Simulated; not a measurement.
# LaNiBN (P4/nmm): melt, quench and glass

Aim: pack the atoms of LaNiBN (P4/nmm) at random at 1.15 times the crystal's volume, melt them at 3300 K, quench, and relax to a glass.

Program: an electronic-structure code. Level of theory: DFT PBE, scalar-relativistic, plane waves, PAW. These are calculated values, not measurements.

2 further runs of the same task are left out: 2 set aside as unsound or not needed.

**1. Starting point**

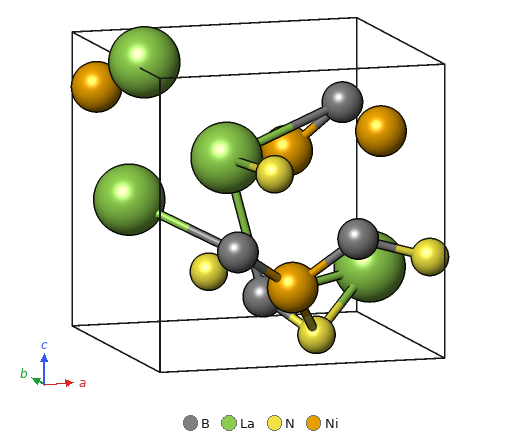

Start, viewed slightly off an axis; boron grey, lanthanum green, nitrogen yellow, nickel amber. Each atom of the cell is drawn once.

As a file:

```cif
data_structure
_symmetry_space_group_name_H-M 'P 1'
_symmetry_Int_Tables_number 1
_cell_length_a 6.2229
_cell_length_b 6.2229
_cell_length_c 6.2229
_cell_angle_alpha 90.000
_cell_angle_beta 90.000
_cell_angle_gamma 90.000
_cell_volume 240.98
loop_
_atom_site_label
_atom_site_type_symbol
_atom_site_fract_x
_atom_site_fract_y
_atom_site_fract_z
_atom_site_occupancy
B1 B 0.52944 0.58413 0.11517 1
B2 B 0.71024 0.08939 0.38101 1
B3 B 0.28662 0.08626 0.35651 1
B4 B 0.84812 0.71565 0.74063 1
La1 La 0.02870 0.31628 0.97956 1
La2 La 0.94499 0.71995 0.17607 1
La3 La 0.00451 0.40959 0.49856 1
La4 La 0.40625 0.60268 0.59080 1
N1 N 0.42150 0.85370 0.16261 1
N2 N 0.42956 0.13146 0.60832 1
N3 N 0.95700 0.07232 0.31031 1
N4 N 0.68906 0.49523 0.99153 1
Ni1 Ni 0.52203 0.22546 0.20311 1
Ni2 Ni 0.04366 0.90675 0.80183 1
Ni3 Ni 0.79021 0.08918 0.74406 1
Ni4 Ni 0.69065 0.83461 0.56481 1
```

The host was relaxed before at PBE: a = 3.762 Å, b = 3.762 Å, c = 7.404 Å, α = 90.00°, β = 90.00°, γ = 90.00° (conventional cell), 13.097 Å³/atom.

**2. Relaxing the overlaps of the random packing**

File input.yaml:

```yaml
crystal:
  lattice:
    - [6.2229352331, 0.0, 0.0]
    - [0.0, 6.2229352331, 0.0]
    - [0.0, 0.0, 6.2229352331]
  atoms:
    - { symbol: B, position: [0.5294383897, 0.5841328341, 0.115168099] }
    - { symbol: B, position: [0.7102364165, 0.0893948509, 0.3810098278] }
    - { symbol: B, position: [0.286621366, 0.0862580034, 0.3565059755] }
    - { symbol: B, position: [0.8481236978, 0.7156502903, 0.7406333763] }
    - { symbol: La, position: [0.0287011096, 0.3162767134, 0.9795576457] }
    - { symbol: La, position: [0.9449874413, 0.7199520609, 0.1760732018] }
    - { symbol: La, position: [0.0045130824, 0.4095850185, 0.4985565188] }
    - { symbol: La, position: [0.4062519895, 0.6026770342, 0.5908030344] }
    - { symbol: "N", position: [0.4215048905, 0.853698242, 0.1626100486] }
    - { symbol: "N", position: [0.4295583895, 0.131459126, 0.6083216756] }
    - { symbol: "N", position: [0.9570025364, 0.0723169828, 0.3103060235] }
    - { symbol: "N", position: [0.6890590932, 0.4952314848, 0.9915330529] }
    - { symbol: Ni, position: [0.5220279362, 0.2254615201, 0.2031108463] }
    - { symbol: Ni, position: [0.0436556438, 0.9067516793, 0.8018267855] }
    - { symbol: Ni, position: [0.7902106898, 0.0891841031, 0.7440585647] }
    - { symbol: Ni, position: [0.6906492274, 0.8346099916, 0.5648074459] }
basis:
  ecutwfc: 420
kpoints:
  mp_grid: { grid: [1, 1, 1] }
hamiltonian:
  xc: pbe
scf:
  occupations: { method: gaussian, width: 0.1 }
  convergence: { dr2_threshold: 0.0001 }
output:
  forces: true
  stress: false
  eigenvalues: true
relax:
  adjacent_minimum: "off"
  f_tol: 0.3
  max_steps: 10
```

Command:

```console
dft run input.yaml --threads 8 --pin off --max-ram 14336MiB --backend cpu --events-out ev --progress --plain --runs-dir out
```

Log:

```text
Warning: scf.convergence.dr2_threshold = 1e-4 eV is looser than this run's default, which is 1e-7 eV or tighter. The error in the forces grows as the threshold's square root, so leave the key out unless less accurate forces are enough
Warning: RAYON_NUM_THREADS=8 ignored (pool sized by the plan → 8); use --threads N
Engine: dft, aarch64-unknown-linux-gnu
Pseudopotentials: kind: paw
Pseudopotential: B, paw, valence charge 3, recommended cutoff 420 eV (normal), B.paw
Pseudopotential: La, paw, valence charge 11, recommended cutoff 420 eV (normal), La.paw
Pseudopotential: N, paw, valence charge 5, recommended cutoff 420 eV (normal), N.paw
Pseudopotential: Ni, paw, valence charge 18, recommended cutoff 420 eV (normal), Ni.paw
Functional definition: PBE
  parameter kappa = 0.804
  parameter beta = 0.06672455060314922
  exchange = pbe_x(kappa = kappa, mu = beta*pi^2/3)
  correlation = pbe_c(beta = beta)
Crystal: 16 atoms, lattice volume = 240.983 Å³
Basis set: ecut = 420 eV, 4729 PW (Γ), exchange–correlation on 90×90×90 points (8 copies of the dense FFT grid, shifted against one another)
Bands: 90, of which v1, the nominal top of the filled ones, is band 74 counted from 1 (73 counted from 0)
Symmetry: 1 space group operations
Space group: P1 (ITA 1), of the structure as read, at distance tolerance 6.2e-5 Å
k-points: 1
Non-local potential: B, projectors of the file, l = 0: 2, l = 1: 2, l = 2: 1
Non-local potential: La, projectors of the file, l = 0: 3, l = 1: 2, l = 2: 2, l = 3: 3
Non-local potential: N, projectors of the file, l = 0: 2, l = 1: 2, l = 2: 1
Non-local potential: Ni, projectors of the file, l = 0: 3, l = 1: 2, l = 2: 3, l = 3: 1
PAW form: soft (Blöchl's): semilocal exchange-correlation on the pseudo side does not see the compensation charge
PAW one-centre angular grid: B, 110 points (default); XC on 64 Gauss nodes
PAW one-centre angular grid: La, 590 points (default); XC on 64 Gauss nodes
PAW one-centre angular grid: N, 110 points (default); XC on 64 Gauss nodes
PAW one-centre angular grid: Ni, 590 points (default); XC on 64 Gauss nodes
Initial density: superposition of atomic densities (neutral atoms: chi_scale 0, normalization atom), corrected by the library's trained network
Initial wavefunctions: pseudopotential atomic-orbital guess
Functional: x = pbe(κ = 0.804, μ = 0.2195149727645171), c = pbe(β = 0.06672455060314922)
SCF iter   1: F=—  HF=-50508.393585 eV  |F-HF|=—  |Δ(HF+E_count)|=         —  Δρ=3.16e-2  dr2=2.58e0  ethr=1.77e-3  ⟨swp⟩=6.0  Hψ=376  notcnv=0
preconditioner: auto → Resta (q_TF=auto, 2.515 Å⁻¹)  ε∞=9.8  [insulator: Δε(μ)=0.201 eV  Ē_g=8.367 eV  σ=0.100 eV  W_gap=0.85  n_scr=80 (ndim 8)  ℏωp=24.9 eV  f_vac=0.006  D(μ)=8.35/eV (n_scr^D=80)  ε∞_Penn≈9.8]
SCF iter   2: F=—  HF=-50508.094890 eV  |F-HF|=—  |Δ(HF+E_count)|=   2.99e-1  Δρ=1.15e-2  dr2=3.31e-1  ethr=1.74e-3  ⟨swp⟩=3.0  Hψ=119  notcnv=0  defer=6
preconditioner: auto → Kerker (q_TF=auto, 2.515 Å⁻¹)  [metal: Δε(μ)=0.067 eV  Ē_g=8.421 eV  σ=0.100 eV  W_gap=0.37  n_scr=80 (ndim 8)  ℏωp=24.9 eV  f_vac=0.006  D(μ)=20.25/eV (n_scr^D=250)]
SCF iter   3: F=—  HF=-50508.051010 eV  |F-HF|=—  |Δ(HF+E_count)|=   4.39e-2  Δρ=5.65e-3  dr2=8.52e-2  ethr=2.23e-4  ⟨swp⟩=2.0  Hψ=168  notcnv=0  defer=6
SCF iter   4: F=—  HF=-50508.039661 eV  |F-HF|=—  |Δ(HF+E_count)|=   1.13e-2  Δρ=3.68e-3  dr2=3.44e-2  ethr=5.75e-5  ⟨swp⟩=2.0  Hψ=138  notcnv=0  defer=6
SCF iter   5: F=—  HF=-50508.037274 eV  |F-HF|=—  |Δ(HF+E_count)|=   2.39e-3  Δρ=8.38e-4  dr2=3.73e-3  ethr=2.33e-5  ⟨swp⟩=2.0  Hψ=96  notcnv=0  defer=6
SCF iter   6: F=—  HF=-50508.037268 eV  |F-HF|=—  |Δ(HF+E_count)|=   5.28e-6  Δρ=6.76e-4  dr2=1.03e-3  ethr=2.52e-6  ⟨swp⟩=3.0  Hψ=182  notcnv=0  defer=6
SCF iter   7: F=—  HF=-50508.037234 eV  |F-HF|=—  |Δ(HF+E_count)|=   3.43e-5  Δρ=3.36e-4  dr2=2.96e-4  ethr=6.97e-7  ⟨swp⟩=2.0  Hψ=112  notcnv=0  defer=6
SCF iter   8: F=-50508.037190 eV  HF=-50508.037232 eV  |F-HF|=4.14e-5  |Δ(HF+E_count)|=   2.58e-6  Δρ=1.59e-4  dr2=6.26e-5  ethr=6.76e-8  ⟨swp⟩=14.0  Hψ=480  notcnv=0
SCF 1 converged in 8 iterations: F = -50508.037190 eV  dr2 = 6.26e-5
relax step   1: F+E_penalty+E_count = -50508.03719019 eV  Δ(F+E_penalty+E_count) = +0.000e0 eV  max|allowed force component| = 6.412e0 eV/Å  Δτ_max = 0.0000 Å  (8 SCF iters, accepted)
[... 13 lines left out ...]
relax step   2: F+E_penalty+E_count = -50511.44964013 eV  Δ(F+E_penalty+E_count) = -3.412e0 eV  max|allowed force component| = 3.033e0 eV/Å  Δτ_max = 0.1949 Å  (8 SCF iters, accepted)
[... 21 lines left out ...]
relax step   4: F+E_penalty+E_count = -50516.46110351 eV  Δ(F+E_penalty+E_count) = -1.880e0 eV  max|allowed force component| = 6.321e0 eV/Å  Δτ_max = 0.1950 Å  (7 SCF iters, accepted)
[... 1 line left out ...]
relax step   6: F+E_penalty+E_count = -50520.56260049 eV  Δ(F+E_penalty+E_count) = -2.014e0 eV  max|allowed force component| = 2.878e0 eV/Å  Δτ_max = 0.1950 Å  (6 SCF iters, accepted)
[... 1 line left out ...]
relax step   8: F+E_penalty+E_count = -50523.67502115 eV  Δ(F+E_penalty+E_count) = -1.573e0 eV  max|allowed force component| = 1.553e0 eV/Å  Δτ_max = 0.1931 Å  (6 SCF iters, accepted)
[... 26 lines left out ...]
relax step  10: F+E_penalty+E_count = -50524.98432625 eV  Δ(F+E_penalty+E_count) = -1.951e-1 eV  max|allowed force component| = 3.170e0 eV/Å  Δτ_max = 0.1984 Å  (8 SCF iters, accepted)
Step failed. What follows is not a result of the run: it is the report of the last solve that finished, which converged after 8 SCF iterations.
Free energy (F): -50524.984326 eV
Harris-Foulkes:  -50524.984327 eV  (|F-HF|=5.62e-7)
Internal energy: -50524.975464 eV  (E = F + TS)
E sigma→0 (E₀):  -50524.979895 eV
Entropy (-TS):   -0.008862 eV (-0.554 meV/atom)
Fermi energy:    12.007343 eV
--- Per-component energies (eV) ---
  E_band       = -1568.760675
  E_kinetic    = 2646.271549
  E_local      = -23298.250798  (includes V_loc(G=0)·N_el)
  E_nonlocal   = 3175.159700
  E_hartree    = 9938.306234
  E_xc         = -1269.709067
  E_vxc        = -1491.409504  (∫ρ·V_xc dr)
  E_paw        = -29028.393185  (= ΣΔE_a)
  E_vpaw       = -2477.705273  (= ΣTr[D̂ρ^β])
  E_aug_tail   = 0.002429  (compensation charges beyond the density's cutoff)
  E_ewald      = -12688.362326
  E_smearing   = -0.008862  (= −TS)
  E_closure    = -0.000000  (closes the sum)
  Σ components = -50524.984326   (vs F -50524.984326, Δ=0.00e0)
--- Forces (eV/Å), atoms counted from 1 ---
  atom   1  B      0.72384479    -0.24336064     0.03302179
  atom   2  B      0.51735145     0.02321435    -0.95334994
  atom   3  B     -0.43911581     0.17359584     0.72325337
  atom   4  B      0.14220073    -0.31652995     0.60491475
  atom   5  La    -0.28402384    -0.25293708     2.56046235
  atom   6  La     0.27508722     0.61612048     0.31625440
  atom   7  La     0.87740481     0.54032840    -3.17019881
  atom   8  La    -0.65957722     0.17589734     0.34610707
  atom   9  N     -0.47405996     0.10956001    -0.32840429
  atom  10  N      0.40262081     0.16982301    -0.52095204
  atom  11  N     -0.81641335    -0.20527016     0.56501522
  atom  12  N     -0.22246501     0.31225417    -0.17320860
  atom  13  Ni     0.04918638    -0.04519852    -0.06142376
  atom  14  Ni    -0.37543034    -0.51784818     0.10830200
  atom  15  Ni     0.12892299    -0.10559836     0.05963486
  atom  16  Ni     0.15399752    -0.43068875    -0.10714201
  max |Σ_I F_I| component: 3.36e-3 eV/Å
--- Band table (eV) ---
[... 1 line left out ...]
End of that report.
Error: geometry relaxation did not converge after 10 steps: max|allowed force component| = 3.17e0 eV/Å (threshold 3.0e-1). Raise `relax.max_steps` over both its present limit and 10, loosen `relax.f_tol`, or start from a geometry closer to equilibrium. Where this run's directory can be resumed (`checkpoint.write`), a resume goes on for up to `relax.max_steps` more
```

Run time: 8.4 s. Hardware: 8 threads of Arm Neoverse V2, shared host; peak memory 0.46 GiB.

Step by step:

```csv
step,energy from step 1 (eV/cell),largest force component (eV/Å)
1,0.0000,6.4123
2,-3.4124,3.0333
3,-6.5441,2.3494
4,-8.4239,6.3210
5,-10.5113,3.1642
6,-12.5254,2.8781
7,-14.0646,3.0735
8,-15.6378,1.5534
9,-16.7520,1.5069
10,-16.9471,3.1703
```

Step 1 is the start. It did not converge within 10 steps.

Largest move: B3, 1.29 Å.

**3. The hot run at 3300 K**

File input.yaml:

```yaml
crystal:
  lattice:
    - [6.2229352331, 0.0, 0.0]
    - [0.0, 6.2229352331, 0.0]
    - [0.0, 0.0, 6.2229352331]
  atoms:
    - { symbol: B, position: [0.5571362822, 0.6770011003, 0.1429985958] }
    - { symbol: B, position: [0.7143296264, 0.1064912256, 0.4064957942] }
    - { symbol: B, position: [0.4534093469, -0.0144057421, 0.4260558564] }
    - { symbol: B, position: [0.7917575574, 0.7691016893, 0.7842681656] }
    - { symbol: La, position: [-0.030989556, 0.3570834207, 0.9830600466] }
    - { symbol: La, position: [1.0604566419, 0.8218552513, 0.1549905252] }
    - { symbol: La, position: [-0.0029447518, 0.3800158464, 0.555644221] }
    - { symbol: La, position: [0.4669468492, 0.4172558291, 0.5952437011] }
    - { symbol: "N", position: [0.4205438273, 0.8190879077, 0.2484737414] }
    - { symbol: "N", position: [0.3087711712, 0.0329285124, 0.6063868349] }
    - { symbol: "N", position: [0.8903552411, 0.1516490152, 0.25893906] }
    - { symbol: "N", position: [0.6920973526, 0.6721082324, 0.9648218686] }
    - { symbol: Ni, position: [0.4698120566, 0.2302983956, 0.1974452495] }
    - { symbol: Ni, position: [0.0866944584, 0.8674014429, 0.7026394838] }
    - { symbol: Ni, position: [0.7285521752, 0.0825645746, 0.7189758261] }
    - { symbol: Ni, position: [0.6956136996, 0.7622031762, 0.4784428712] }
basis:
  ecutwfc: 420
kpoints:
  mp_grid: { grid: [1, 1, 1] }
hamiltonian:
  xc: pbe
scf:
  occupations: { method: gaussian, width: 0.1 }
  convergence: { dr2_threshold: 1.0e-06 }
output:
  forces: true
  stress: true
  eigenvalues: true
md:
  timestep: 2.0
  n_steps: 240
  ensemble: nvt_langevin
  friction: 0.04
  temperature: 3300
  initial_velocities: maxwell_boltzmann
  seed: 309272
```

Command:

```console
dft run input.yaml --threads 8 --pin off --max-ram 14336MiB --backend cpu --events-out ev --progress --plain --runs-dir out
```

Log, shortened:

```text
Warning: md: disabling space-group detection — thermal motion breaks the input geometry's symmetry, so no spatial operation reduces the k-mesh or symmetrises the density; time reversal is kept, so that k and −k are solved as one point where they differ and the mesh holds both, and exact [...]
Warning: scf.convergence.dr2_threshold = 1e-6 eV is looser than this run's default, which is 1e-7 eV or tighter. The error in the forces grows as the threshold's square root, so leave the key out unless less accurate forces are enough
Warning: output.stress: scf.convergence.dr2_threshold = 1e-6 eV is looser than the 1.6e-9 eV advised for a printed stress (1e-10 eV for each atom of the cell: 16). What an SCF threshold leaves in a stress goes as its square root, and in the free energy as the threshold itself, and one [...]
Warning: RAYON_NUM_THREADS=8 ignored (pool sized by the plan → 8); use --threads N
[...]
md step     0: t =     0.00 fs  T =  3093.8 K  F+E_penalty+E_count = -50524.98434852 eV  E_kin = 6.398370 eV  P_inst = 7.7392 GPa  (12 SCF iters)
[...]
md step     7: t =    14.00 fs  T =  2747.9 K  F+E_penalty+E_count = -50523.07978140 eV  E_kin = 5.683096 eV  P_inst = 10.9432 GPa  (11 SCF iters)
[...]
md step    14: t =    28.00 fs  T =  2373.4 K  F+E_penalty+E_count = -50522.37349207 eV  E_kin = 4.908643 eV  P_inst = 10.4614 GPa  (12 SCF iters)
[...]
md step    21: t =    42.00 fs  T =  2952.2 K  F+E_penalty+E_count = -50522.81619647 eV  E_kin = 6.105564 eV  P_inst = 11.9748 GPa  (11 SCF iters)
[...]
md step    26: t =    52.00 fs  T =  2328.7 K  F+E_penalty+E_count = -50522.17357612 eV  E_kin = 4.816200 eV  P_inst = 10.0716 GPa  (10 SCF iters)
md step    27: t =    54.00 fs  T =  2386.5 K  F+E_penalty+E_count = -50521.92513941 eV  E_kin = 4.935608 eV  P_inst = 10.3064 GPa  (11 SCF iters)
```

**4. More of the same log: melt, thermostat set to 3300 K**

Output, continued, shortened:

```text
md step    28: t =    56.00 fs  T =  2727.1 K  F+E_penalty+E_count = -50521.60152759 eV  E_kin = 5.640060 eV  P_inst = 10.9280 GPa  (11 SCF iters)
[...]
md step    58: t =   116.00 fs  T =  2660.2 K  F+E_penalty+E_count = -50521.09383532 eV  E_kin = 5.501742 eV  P_inst = 9.0167 GPa  (11 SCF iters)
[...]
md step   148: t =   296.00 fs  T =  3323.2 K  F+E_penalty+E_count = -50520.23391041 eV  E_kin = 6.872908 eV  P_inst = 6.3935 GPa  (6 SCF iters)
md step   149: t =   298.00 fs  T =  2980.7 K  F+E_penalty+E_count = -50520.29227632 eV  E_kin = 6.164576 eV  P_inst = 4.9486 GPa  (7 SCF iters)
md step   150: t =   300.00 fs  T =  2940.9 K  F+E_penalty+E_count = -50520.40405968 eV  E_kin = 6.082253 eV  P_inst = 3.5506 GPa  (8 SCF iters)
```

**5. The log goes on: melt, thermostat set to 3300 K**

The log, continued, shortened:

```text
md step   151: t =   302.00 fs  T =  2615.7 K  F+E_penalty+E_count = -50520.31589025 eV  E_kin = 5.409711 eV  P_inst = 2.1817 GPa  (7 SCF iters)
[...]
md step   173: t =   346.00 fs  T =  3463.0 K  F+E_penalty+E_count = -50521.02887372 eV  E_kin = 7.162008 eV  P_inst = 4.7500 GPa  (7 SCF iters)
[...]
md step   195: t =   390.00 fs  T =  5275.5 K  F+E_penalty+E_count = -50518.19805215 eV  E_kin = 10.910566 eV  P_inst = 15.0706 GPa  (7 SCF iters)
[...]
  atom   7  La    -0.66641857     1.84084066    -0.13399388
  atom   8  La    -1.66976399    -3.34989187     2.31348348
[...]
--- Stress (GPa, compression-positive) ---
        2.287294      -0.969079       2.017337
       -0.969073      10.685812      -0.311456
        2.017340      -0.311465       7.721761
  P = ⅓ Tr σ = 6.8983 GPa (68.983 kbar)
--- Band table (eV) ---
[...]
--- MD trajectory: 240 steps, t = 0.0 → 480.0 fs ---
  final state: T = 4248.7 K   F+E_penalty+E_count = -50517.64002004 eV   E_kin = 8.786954 eV
```

Wall time 3 min (8 threads of Arm Neoverse V2, shared host); peak memory 0.45 GiB.

**6. Frames and traces**

The trajectory, every 18 steps (energies from step 0); msd is the mean square displacement from the start, the centre of mass held:

```csv
time (fs),T (K),potential energy change (meV/atom),pressure (GPa),msd N (Å²),msd Ni (Å²),msd B (Å²),msd La (Å²)
0.0,3094,0.0,7.7,0.000,0.000,0.000,0.000
36.0,3006,204.5,15.7,0.119,0.119,0.114,0.040
72.0,2819,221.3,15.5,0.141,0.280,0.150,0.087
108.0,2876,235.1,12.4,0.284,0.229,0.126,0.135
144.0,2779,273.7,11.3,0.482,0.207,0.151,0.094
180.0,3597,237.8,12.6,0.673,0.149,0.254,0.056
216.0,4851,351.0,10.0,0.524,0.187,0.485,0.212
252.0,2112,426.3,8.3,0.595,0.448,0.410,0.353
288.0,2507,307.8,7.3,0.749,0.421,0.288,0.425
324.0,3763,270.5,6.9,0.545,0.553,0.572,0.393
360.0,4595,340.2,12.3,0.807,0.744,0.524,0.414
396.0,4853,417.4,10.8,1.488,0.945,0.797,0.527
432.0,3350,487.9,2.7,1.529,1.206,1.006,0.607
468.0,3318,435.3,5.8,1.271,1.353,0.606,0.643
480.0,4249,459.0,10.8,1.400,1.398,0.699,0.641
```

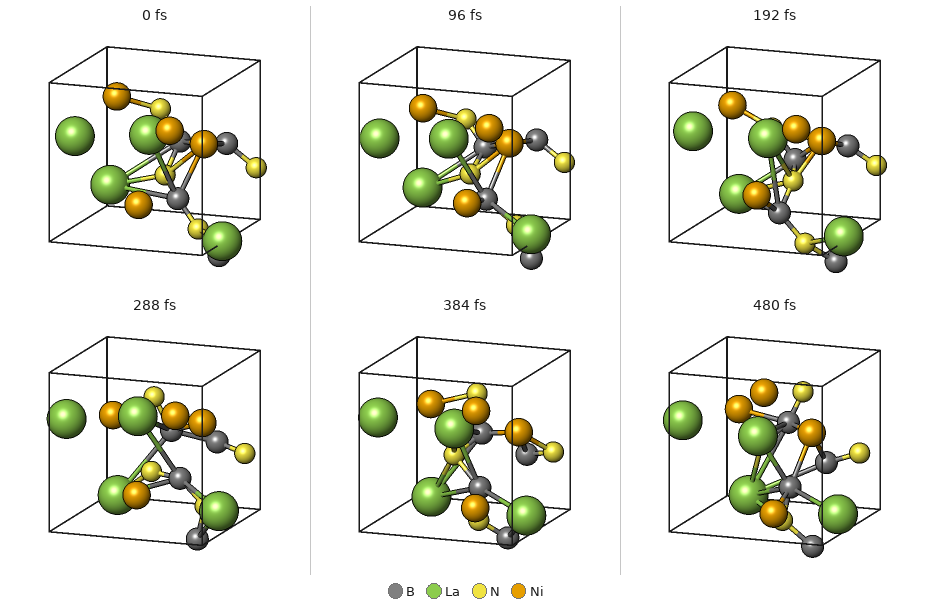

The system at six times, viewed slightly off an axis. Each atom of the cell is drawn once. Atoms are followed across the cell's faces. Sticks join atoms within a bonding distance in each frame.

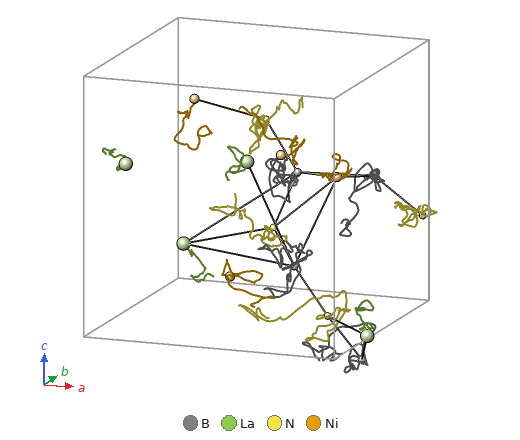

The track of every atom over the whole run, drawn from its starting place (pale balls).

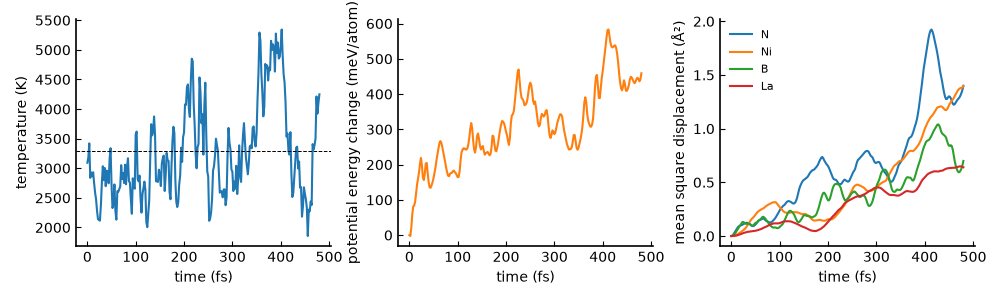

Time series of the run, each on its own scale. The dashed line is the set temperature.

Bonds that form or break, judged by distance (formed within 1.15 times the sum of covalent radii and held on average over 12 fs, broken when stretched by half; pairs already stretched at the start don't count as bonds):

```csv
time (fs),bond,event
218.0,B2–B3,breaks
258.0,B2–B3,forms
302.0,B2–B3,breaks
340.0,B2–B3,forms
430.0,B1–B3,forms
462.0,B1–B3,breaks
```

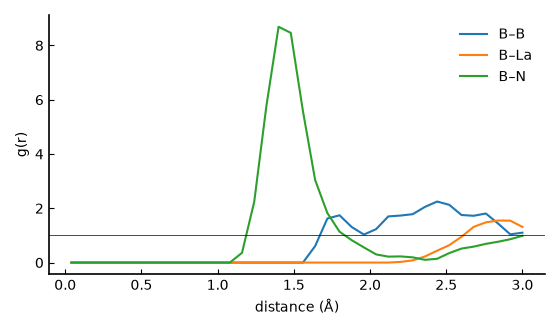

Pair distribution functions over the second half of the run, in bins of 0.08 Å, lightly smoothed, out to 3.1 Å.

First peaks of g(r) that rise above 1 (not always the tallest), and, where a minimum follows, the mean number of second-named atoms round a first-named one up to the next minimum:

```csv
pair,peak (Å),height,minimum (Å),neighbours
B–B,1.80,1.7,-,-
B–N,1.40,8.7,2.36,1.5
```

(Continued in part 2 of 4.)
